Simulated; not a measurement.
# Cost against accuracy in the optics of H2PdO2 (model structure), part 2 of 2

Aim: to see which settings the spectrum of H2PdO2 (model structure) depends on, and what each costs. The structure is a model built here, which may or may not match a known phase.

DFT, PBE, plane-wave PAW, default files, scalar-relativistic, independent-particle optical response without local fields.

So far. Step 4 (Functional PBEsol): The static polarisability goes from 1.40 to 1.44 Å, the least direct gap goes from 1.66 to 1.62 eV, the onset goes from 2.55 to 2.51 eV and the strongest peak goes from 4.65 to 5.62 eV, at about the same cost.

## (7) Coarser mesh, 8×8×1

The spectrum is a sum over the zone, so the mesh is the first thing to converge.

The input, input.yaml:

```yaml
crystal:
  lattice:
    - [3.548302076, 0.2921703206, 0.0]
    - [2.0264373672, 2.9273473855, 0.0]
    - [0.0, 0.0, 18.51]
  atoms:
    - { symbol: Pd, position: [0.3281227414, 0.3403366586, 0.5] }
    - { symbol: O, position: [-0.1773281579, -0.165114777, 0.5740140189] }
    - { symbol: O, position: [0.833574177, 0.8457875579, 0.4259859811] }
    - { symbol: H, position: [0.683043013, -0.3047438265, 0.5948376215] }
    - { symbol: H, position: [0.9732032265, 0.985416387, 0.4051623785] }
kpoints:
  mp_grid: { grid: [10, 10, 1] }
scf:
  occupations: { method: fixed }
hamiltonian:
  xc: pbe
  pseudopotentials: { kind: paw }
output:
  optics:
    e_range: [0, 15]
    de: 0.05
    sigma: 0.1
    nscf_kmesh: { grid: [8, 8, 1] }
    bands: { spectra_wanted_up_to: 15 }
```

Started as:

```
> dft run input.yaml --threads 4 --pin off --max-ram 8192MiB --backend cpu --events-out ev --progress --plain --runs-dir out
```

Numbers of over 12 decimals in the logs are rounded to 6 here.

What it wrote:

```text
[...]
Crystal: 5 atoms, lattice volume = 181.306 Å³
Basis set: ecut = 420 eV, 3499 PW (Γ)
Bands: 21, of which v1, the nominal top of the filled ones, is band 16 counted from 1 (15 counted from 0)
[...]
k-points: 31 of 100
[...]
SCF 1 converged in 10 iterations: F = -8137.850944 eV  dr2 = 9.45e-13
[...]
SCF converged after 10 iterations
Free energy (F): -8137.850944 eV
[...]
Fermi energy:    -1.621316 eV
[...]
(head of the table of spectra)
# eps_inf(xx yy zz) = 1.950233 2.154600 2.045548
# eps_inf_bands = all
# eps_inf_summed_bands(xx yy zz) = 1.878333 2.082710 1.973108
# eps_inf_completed(xx yy zz) = 1.950233 2.154600 2.045548
# k_sum = mesh_cells
# eps2_relative_error = 0.0021
# eps_inf_relative_error = 0.0053
# f_sum_n_eff(xx yy zz) = 12.946984 13.005703 12.983771 of n_electrons = 32.000000
# f_sum_n_eff_momentum_only(xx yy zz) = 10.842911 10.771829 10.772417
# n_bands = 53
# n_bands_set_by = photon_energy
# valid_up_to_ev = 20.470940
# evaluated_top_ev = 108.600000
# all_electron_strengths = true
# band_completion = completed
# lanczos_steps = 9
# wanted_up_to_ev = 15.000000
# change_inside_cells = 0.0028 (estimated)
```

Elapsed: 7 s, on 4 threads of Intel Xeon 6975P-C (Granite Rapids), shared host; peak memory 0.97 GiB; 25 s of CPU time.

Read-outs, printed or worked out from the files:

| Property | Result |
| --- | --- |
| static polarisability along x | 1.400 Å |
| onset (0.5 % absorbance, or the direct gap if higher) | 2.550 eV |
| strongest absorbance peak | 4.654 eV |
| peak absorbance | 12.46 % |
| least direct gap on the mesh | 1.674 eV |
| program's estimate of the k-sum error in Im epsilon | 0.21 % |
| electrons in the f-sum | 12.95 |

The absorbance of the free sheet, E ∥ x has structure finer than the step of the table below, so its rows give means over 1 eV, whole bins alone (the curve runs from 0 to 15 eV). Peaks (eV: height): base run 4.7: 12.5, 5.8: 12.2, 10.0: 5.73; coarser mesh, 8×8×1 4.7: 12.5, 5.8: 12.2, 10.0: 5.73.

The runs together, line E ∥ x. Table of absorbance of the free sheet, E ∥ x by photon energy; means over each step:

```csv
photon energy (eV),base run (%),"coarser mesh, 8×8×1 (%)"
1,0,0
2,0.0398,0.0398
3,0.285,0.285
4,1.03,1.03
5,8.52,8.52
6,7.45,7.45
7,3.32,3.33
8,2.04,2.04
9,3.61,3.61
10,4.57,4.57
11,4.48,4.48
12,6.01,6.02
13,6.76,6.76
14,7.33,7.33
```

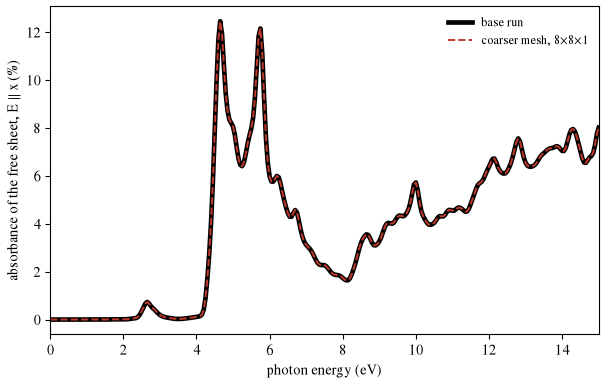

Absorbance of the free sheet, E ∥ x against photon energy.

The static polarisability stays at 1.40 Å, the least direct gap goes from 1.66 to 1.67 eV, the onset stays at 2.55 eV and the strongest peak stays at 4.65 eV, in 52 % of the base run's time.

## (8) Biaxial strain, x +2.0 %, y +2.0 %

How does the response follow a deformation of the cell?

input.yaml, as its differences from that of step 7:

```diff
@@ -2,4 +2,4 @@
   lattice:
-    - [3.548302076, 0.2921703206, 0.0]
-    - [2.0264373672, 2.9273473855, 0.0]
+    - [3.6192681175, 0.2980137271, 0.0]
+    - [2.0669661146, 2.9858943332, 0.0]
     - [0.0, 0.0, 18.51]
@@ -12,3 +12,3 @@
 kpoints:
-  mp_grid: { grid: [10, 10, 1] }
+  mp_grid: { grid: [9, 9, 1] }
 scf:
@@ -23,3 +23,3 @@
     sigma: 0.1
-    nscf_kmesh: { grid: [8, 8, 1] }
+    nscf_kmesh: { grid: [14, 14, 1] }
     bands: { spectra_wanted_up_to: 15 }
```

What it wrote:

```text
[...]
Crystal: 5 atoms, lattice volume = 188.631 Å³
Basis set: ecut = 420 eV, 3631 PW (Γ)
Bands: 21, of which v1, the nominal top of the filled ones, is band 16 counted from 1 (15 counted from 0)
[...]
k-points: 25 of 81
[...]
SCF 1 converged in 10 iterations: F = -8137.821080 eV  dr2 = 7.01e-13
[...]
SCF converged after 10 iterations
Free energy (F): -8137.821080 eV
[...]
Fermi energy:    -1.905361 eV
[...]
(head of the table of spectra)
# eps_inf(xx yy zz) = 1.944794 2.182539 2.039886
# eps_inf_bands = all
# eps_inf_summed_bands(xx yy zz) = 1.875205 2.112679 1.970095
# eps_inf_completed(xx yy zz) = 1.944794 2.182539 2.039886
# k_sum = mesh_cells
# eps2_relative_error = 0.0022
# eps_inf_relative_error = 0.0045
# f_sum_n_eff(xx yy zz) = 12.879569 12.899927 12.877348 of n_electrons = 32.000000
# f_sum_n_eff_momentum_only(xx yy zz) = 10.856017 10.755207 10.739044
# n_bands = 54
# n_bands_set_by = photon_energy
# valid_up_to_ev = 20.656940
# evaluated_top_ev = 108.150000
# all_electron_strengths = true
# band_completion = completed
# lanczos_steps = 9
# wanted_up_to_ev = 15.000000
# change_inside_cells = 0.0014 (estimated)
```

Wall time 14 s (4 threads); peak memory 1.3 GiB.

This step gave:

```
static polarisability along x                         : 1.392 Å
onset (0.5 % absorbance, or the direct gap if higher) : 2.370 eV
strongest absorbance peak                             : 4.590 eV
peak absorbance                                       : 10.79 %
least direct gap on the mesh                          : 1.592 eV
bands summed                                          : 54
spectra valid up to                                   : 20.66 eV
program's estimate of the k-sum error in Im epsilon   : 0.22 %
electrons in the f-sum                                : 12.88
```

The atoms keep their fractional positions in the strained cell; they aren't relaxed.

The absorbance of the free sheet, E ∥ x has structure finer than the step of the table below, so its rows give means over 0.5 eV, whole bins alone (the curve runs from 0 to 15 eV). Peaks (eV: height): base run 4.65: 12.5, 5.75: 12.2, 10.00: 5.73; biaxial strain, x +2.0 %, y +2.0 % 4.60: 10.8, 5.70: 9.63, 9.70: 5.47, 12.45: 7.45, 14.00: 7.86.

The runs together, line E ∥ x. The absorbance of the free sheet, E ∥ x by photon energy; means over each step:

```csv
photon energy (eV),base run (%),"biaxial strain, x +2.0 %, y +2.0 % (%)"
1.0,0,0
1.5,0.00236,0.00395
2.0,0.0152,0.0291
2.5,0.364,0.481
3.0,0.246,0.112
3.5,0.0383,0.0387
4.0,0.182,1.34
4.5,7.39,8.67
5.0,7.94,6.47
5.5,8.59,8.24
6.0,7.30,6.37
6.5,4.79,3.99
7.0,3.28,2.61
7.5,2.21,1.97
8.0,1.77,2.00
8.5,2.99,3.38
9.0,3.45,3.84
9.5,4.21,4.84
10.0,4.97,4.20
10.5,4.13,4.25
11.0,4.56,4.55
11.5,4.96,5.47
12.0,6.29,6.37
12.5,6.44,6.79
13.0,6.80,6.34
13.5,6.91,7.01
14.0,7.28,7.22
14.5,7.17,6.52
```

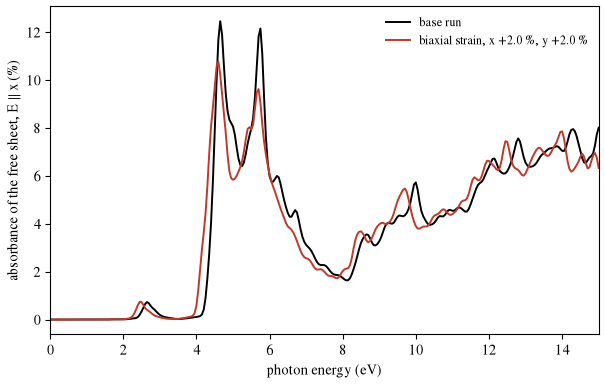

Absorbance of the free sheet, E ∥ x, plotted against photon energy.

The static polarisability goes from 1.40 to 1.39 Å, the least direct gap goes from 1.66 to 1.59 eV, the onset goes from 2.55 to 2.37 eV and the strongest peak goes from 4.65 to 4.59 eV, at about the same cost.

## (9) Cost and result

Missteps, static runs and runs along another axis are left out of this table.

Times are for 4 threads of Intel Xeon 6975P-C (Granite Rapids), shared host. The series side by side:

| no. | run | strongest absorbance peak (eV) | static polarisability along x (Å) | onset (0.5 % absorbance, or the direct gap if higher) (eV) | least direct gap on the mesh (eV) | time | memory (GiB) |
| --- | --- | --- | --- | --- | --- | --- | --- |
| 1 | spectrum | 4.654 | 1.399 | 2.550 | 1.662 | 14 s | 1.3 |
| 2 | functional PBEsol | 5.623 | 1.439 | 2.507 | 1.618 | 14 s | 1.2 |
| 3 | coarser mesh, 8×8×1 | 4.654 | 1.400 | 2.550 | 1.674 | 7 s | 0.97 |
| 4 | biaxial strain, x +2.0 %, y +2.0 % | 4.590 | 1.392 | 2.370 | 1.592 | 14 s | 1.3 |

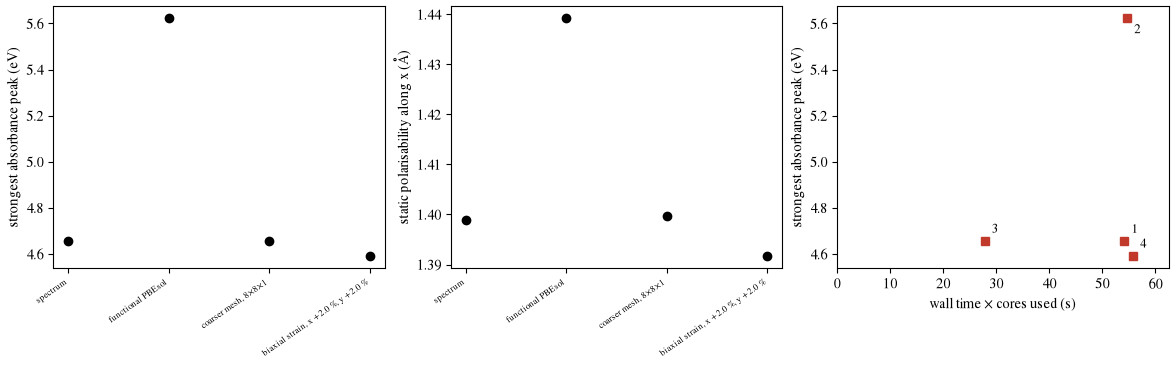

The series as plots; the last panel sets the first result against cost, with the runs numbered as in the table.

## (10) Summary of results

| Quantity | Value |
| --- | --- |
| static polarisability along x | 1.40 Å |
| onset (0.5 % absorbance, or the direct gap if higher) | 2.55 eV |
| strongest absorbance peak | 4.65 eV |
| peak absorbance | 12.5 % |

What this shows: The static polarisability, missteps apart, moves most in “functional PBEsol” (+3 %). It changes by under 1 % in “biaxial strain, x +2.0 %, y +2.0 %” and “coarser mesh, 8×8×1”. The absorbance passes 0.5 % only at 2.55 eV, 0.89 eV above the least direct gap: the lowest transitions are weak or forbidden for this polarisation, or few states take part. Excitons and phonon-assisted transitions are missing, and so are local fields; PBE gaps are as a rule too small, which pulls the onset down and the polarisability up. In the base run ε includes the program's bounded estimate of what the bands above those summed add. In the base run the cell is 18.5 Å high, and the in-plane polarisability is (ε − 1) times that height over 4π; a run in another cell uses its own height.

[Logs are printed without paths, hosts, clocks, repeated set-up lines and the standing remarks that a program may print on its own settings, such as how far it seeks lower states.]

[Hosts, paths, dates, database ids (printed as entryN), source tags and the programs' standing remarks are cut or masked in the printed files.]
